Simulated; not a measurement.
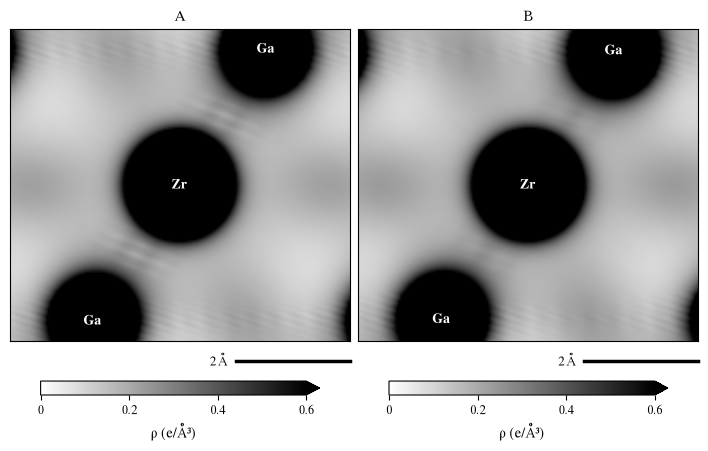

ZrGa3. The valence electron density of two cells that differ in size, on the (11̄0) plane of each (indices in the axes of the calculation cell), at one length scale and on one colour scale; one has 17.1 and the other 17.7 Å³ an atom.

All numbers below come from an electronic-structure code, DFT PBE, scalar-relativistic, plane waves, PAW.

In a PAW calculation such maps are meaningful between the atoms, not at the nuclei.

The larger cell:

```cif
data_structure
_symmetry_space_group_name_H-M 'P 1'
_symmetry_Int_Tables_number 1
_cell_length_a 5.2600
_cell_length_b 5.2600
_cell_length_c 5.2600
_cell_angle_alpha 135.362
_cell_angle_beta 135.362
_cell_angle_gamma 64.968
_cell_volume 70.82
loop_
_atom_site_label
_atom_site_type_symbol
_atom_site_fract_x
_atom_site_fract_y
_atom_site_fract_z
_atom_site_occupancy
Zr1 Zr 0.00000 0.00000 0.00000 1
Ga1 Ga 0.50000 0.50000 0.00000 1
Ga2 Ga 0.75000 0.25000 0.50000 1
Ga3 Ga 0.25000 0.75000 0.50000 1
```

The smaller cell: a = 5.181 Å, b = 5.181 Å, c = 5.181 Å, α = 135.11°, β = 135.11°, γ = 65.36°.

### Which is the denser cell? Describe the effect of the change.

Panel B is the smaller cell, by 4 % in volume. From the larger cell to the smaller, Zr–Ga goes from 2.82 to 2.80 Å, and the density at its midpoint from 0.23 to 0.26 e/Å³; the pressure goes from −0.7 to 3.2 GPa.

Timing: of two timed runs behind this (PBE single point; inputs of 4 atoms), the shorter took 35 s of wall time and the longer 37 s, on 2 threads of Arm Neoverse N1. Launch command: `dft run input.yaml --threads 2 --pin off --max-ram 4096MiB --backend cpu --events-out ev --progress --plain --runs-dir out`. The hosts were shared, and the program was a development build.
